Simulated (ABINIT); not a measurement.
# A GW chain in ABINIT: TlBiSe2 (R-3m), part 3 of 3

Wanted: ground state, empty states, screening and self-energy for TlBiSe2 (R-3m).

ABINIT 10.8.3; PBEsol and many-body steps on it, plane waves. Known limits of the many-body steps: not at the basis limit; model gap, bands may invert with spin-orbit coupling; mesh may overstate the screening; no spin-orbit coupling.

So far. Step 4 (Empty states on the mesh, 4×4×4 mesh, 280 bands): On this mesh the gap is 0.141 eV. Step 5 (Screening, 4×4×4 mesh, 131 bands, screening to 114.3 eV): Local fields lower ε∞ by 10 %.

## 6. Self-energy, 4×4×4 mesh, 131 bands, screening to 114.3 eV

The self-energy is evaluated for the states that the input lists, and the levels follow from it, in one-shot runs by the linearised quasiparticle equation.

This step: G0W0 on PBEsol, plane waves, norm-conserving pseudopotentials.

run.abi

```
acell 3*1.0 Angstrom
rprim 
  2.141164201300 1.236201728000 7.584980690000
  -2.141164201300 1.236201728000 7.584980690000
  0.000000000000 -2.472403456000 7.584980690000
ntypat 3
znucl 81 83 34
natom 4
typat 1 2 3 3
xred 
  0.500000000000 0.500000000000 0.500000000000
  0.000000000000 0.000000000000 0.000000000000
  0.738803630000 0.738803630000 0.738803630000
  0.261196370000 0.261196370000 0.261196370000
pp_dirpath "pseudos"
pseudos "Tl.upf, Bi.upf, Se.upf"
ecut 48
ngkpt 4 4 4
nshiftk 1
shiftk 0 0 0
kptopt 1
chksymbreak 0
istwfk *1
occopt 1
irdwfk 1
optdriver 4
nband 131
gwcalctyp 0
ecutsigx 48
symsigma 1
nkptgw 1
kptgw 
  0.0000000000 0.0000000000 0.0000000000
bdgw 
  44 49
ecuteps 4.2
irdscr 1
ppmodel 1
indata_prefix "in"
outdata_prefix "out"
tmpdata_prefix "tmp"
gwmem 00
```

On the command line:

```bash
OMP_NUM_THREADS=1 mpirun -n 8 abinit run.abi > log
```

Numbers of over 12 decimals in the logs are rounded to 6 here.

What it wrote:

```text
.Version 10.8.3 of ABINIT. v10.8.2 released Aug 2026.

 Symmetries : space group R-3 m (#166); Bravais hR (rhombohedral)
[... echo of the input left out ...]
== DATASET  1 ==================================================================
-   mpi_nproc: 8, omp_nthreads: 1 (-1 if OMP is not activated)

--- !DatasetInfo
iteration_state: {dtset: 1, }
dimensions: {natom: 4, nkpt: 13, mband: 131, nsppol: 1, nspinor: 1, nspden: 1, mpw: 12963, }
cutoff_energies: {ecut:  48.0, pawecutdg:  -1.0, }
electrons: {nelect:   9.20000000E+01, charge:   0.00000000E+00, occopt:   1.00000000E+00, tsmear:   1.00000000E-02, }

 SIGMA: Calculation of the GW corrections

 Based on a program developped by R.W. Godby, V. Olevano, G. Onida, and L. Reining.
 Incorporated in ABINIT by V. Olevano, G.-M. Rignanese, and M. Torrent.
.Using double precision arithmetic ; gwpc =  8

[... cell and pseudopotentials left out ...]
--------------------------------------------------------------------------------

 ==== K-mesh for the wavefunctions ====
 Number of points in the irreducible wedge :    13
[... list of points left out ...]
 Together with 12 symmetry operations and time-reversal symmetry
 yields    64 points in the full Brillouin Zone.

 ==== Q-mesh for screening function ====
 Number of points in the irreducible wedge :    13
[... list of points left out ...]
 Together with 12 symmetry operations and time-reversal symmetry
 yields    64 points in the full Brillouin Zone.

 vcoul_init : cutoff-mode = AUXILIARY_FUNCTION
 q-points for optical limit:   1
     1)      0.000010    0.000020    0.000030
 setmesh: FFT mesh size selected  =    96x   96x   96
          total number of points  =       884736

 Number of electrons calculated from density =   92.0000; Expected =   92.0000
 average of density, n =  0.113174
 r_s =    1.2825
 omega_plasma =   32.4510 [eV]

 === KS Band Gaps ===
  >>>> For spin  1
   Minimum direct gap =   0.1416 [eV], located at k-point      :   0.0000  0.0000  0.0000
   Fundamental gap    =   0.1416 [eV], Top of valence bands at :   0.0000  0.0000  0.0000
                                       Bottom of conduction at :   0.0000  0.0000  0.0000
 SIGMA fundamental parameters:
 PLASMON POLE MODEL  1
 number of plane-waves for SigmaX                12963
 number of plane-waves for SigmaC and W            337
 number of plane-waves for wavefunctions         12963
 number of bands                                   131
 number of independent spin polarizations            1
 number of spinorial components                      1
 number of k-points in IBZ                          13
 number of q-points in IBZ                          13
 number of symmetry operations                      12
 number of k-points in BZ                           64
 number of q-points in BZ                           64
 number of frequencies for dSigma/dE                 9
 frequency step for dSigma/dE [eV]                0.25
 number of omega for Sigma on real axis              0
 max omega for Sigma on real axis  [eV]           0.00
 zcut for avoiding poles [eV]                     0.10

 EPSILON^-1 parameters (SCR file):
 dimension of the eps^-1 matrix on file            337
 dimension of the eps^-1 matrix used               337
 number of plane-waves for wavefunctions         12963
 number of bands                                   131
 number of q-points in IBZ                          13
 number of frequencies                               2
 number of real frequencies                          1
 number of imag frequencies                          1

 matrix elements of self-energy operator (all in [eV])

 Perturbative Calculation

--- !SelfEnergy_ee
iteration_state: {dtset: 1, }
kpoint     : [   0.000,    0.000,    0.000, ]
spin       : 1
KS_gap     :    0.142
QP_gap     :    0.184
Delta_QP_KS:    0.042
data: !SigmaeeData |
     Band     E0 <VxcDFT>   SigX SigC(E0)      Z dSigC/dE  Sig(E)    E-E0       E
       44   5.000 -13.936 -16.199   2.295   0.781  -0.281 -13.912   0.024   5.025
       45   5.000 -13.936 -16.199   2.295   0.781  -0.281 -13.912   0.024   5.025
       46   6.275 -14.356 -15.022   0.965   0.793  -0.261 -14.119   0.236   6.512
       47   6.417 -11.282  -8.402  -2.534   0.806  -0.241 -11.003   0.279   6.696
       48   7.923 -12.157  -8.609  -2.961   0.800  -0.251 -11.687   0.470   8.393
       49   7.923 -12.157  -8.609  -2.961   0.800  -0.251 -11.687   0.470   8.393

== END DATASET(S) ==============================================================
================================================================================

 -outvars: echo values of variables after computation  --------
           etotal      0.0000000000E+00
            nband         131
             nkpt          13
          spgroup         166
 [... the other variables as echoed above ...]

 Calculation completed.
```

Wall time 22 s (8 MPI ranks of Arm Neoverse V2, shared host); peak memory 4.6 GiB.

Numbers from this step:

```yaml
g0w0_gap_on_the_points_computed: 0.1840 eV
starting_gap_on_the_mesh: 0.1415 eV
k_of_the_valence_top: 0, 0, 0
k_of_the_conduction_bottom: 0, 0, 0
z_at_the_valence_top: 0.793
z_at_the_conduction_bottom: 0.806
least_direct_g0w0_gap_on_the_computed_points: 0.1840 eV
```

The gap on the mesh goes from 0.14 eV to 0.18 eV, a correction of +0.04 eV.

Limits: finite bands, cutoff and mesh; model gap, bands may invert with spin-orbit coupling; no spin-orbit coupling. v1 is the top filled band, c1 the lowest empty one. The levels before and after the correction (eV, zero at the valence-band top of each column):

|  | conduction bottom | valence top |
| --- | --- | --- |
| Kohn-Sham | 0.14 | 0.00 |
| G0W0 | 0.18 | 0.00 |

|  | level | energy (eV) |
| --- | --- | --- |
| Kohn-Sham | Γ v3-v2 | -1.275 |
| Kohn-Sham | Γ v1 | 0.000 |
| Kohn-Sham | Γ c1 | 0.141 |
| Kohn-Sham | Γ c2-c3 | 1.647 |
| G0W0 | Γ v3-v2 | -1.487 |
| G0W0 | Γ v1 | 0.000 |
| G0W0 | Γ c1 | 0.184 |
| G0W0 | Γ c2-c3 | 1.881 |

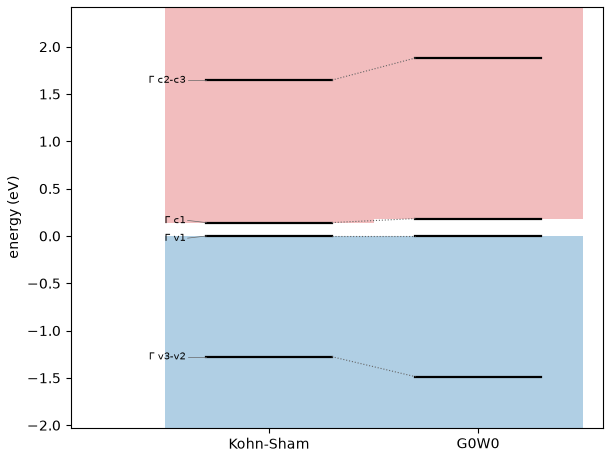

Levels before and after the correction. Shaded: valence and conduction bands.

## 7. Where the time went

Times are wall times on the hardware named with each run, good to a factor of about two.

| step | time | share | memory (GiB) |
| --- | --- | --- | --- |
| ground state | 2.2 min | 4 % | 2.4 |
| bands along the symmetry lines | 1.7 min | 3 % | 1.6 |
| empty states on the mesh | 7.7 min | 15 % | 2.1 |
| screening | 38 min | 76 % | 1.8 |
| self-energy | 22 s | 1 % | 4.6 |

## 8. What came out

* PBEsol gap: 0.14 eV, direct
* G0W0 gap on the mesh: 0.18 eV
* GW settings: 4×4×4 mesh, 131 bands, screening to 114.3 eV, Godby-Needs plasmon pole
* known limits: not at the basis limit; model gap, bands may invert with spin-orbit coupling; mesh may overstate the screening; no spin-orbit coupling

What this shows: G0W0 moves the gap on the mesh from 0.14 eV to 0.18 eV (+0.04 eV), with Z of 0.79 and 0.81 at the edges. Local fields lower the RPA ε∞ on this mesh from 96.13 to 86.78. Only 1 of the mesh's irreducible points was corrected, so a valley elsewhere could overtake. The dearest step here is «screening». Bands and cutoff are finite, so the gap is not at the basis limit. The miss can reach some tenths of an eV and take either sign; the mesh is an error of its own. In the G0W0 run levels were corrected at 1 k point alone, so a gap called «on the mesh» is the least over those, and an edge elsewhere would be missed. Where an edge is built on 6p states of lead, bismuth or thallium, scalar-relativistic gaps usually stand too wide, by a few tenths to over one eV. With atoms this heavy and so narrow a gap, spin-orbit coupling can invert the bands. These scalar-relativistic gaps are then model values, not to be set against experiment, and a spin-orbit change taken from DFT can't simply be added. The RPA ε∞ on this mesh reaches over 25; with a narrow direct gap a coarse mesh can overstate it, and the correction is then too small.

[Paths, hosts, dates, memory and timing lines, banners, echoed tables and standing remarks are left out of the program output.]

[Logs are printed without paths, hosts, clocks, repeated set-up lines and the standing remarks that a program may print on its own settings, such as how far it seeks lower states.]

[Runs of the session that timed out or met a known fault of the program may be left out.]

[Hosts, paths, dates, database ids (printed as entryN), source tags and the programs' standing remarks are cut or masked in the printed files.]

[G0W0 gaps are taken among the corrected bands and points alone; a level outside them can change the order at an edge.]

[Where the unnamed code stands beside ABINIT at settings called matched, ABINIT's density can come from a denser mesh and the files from another edition; pairs whose starting gaps differed by over 0.03 eV were left out, so agreement reads better than it is.]
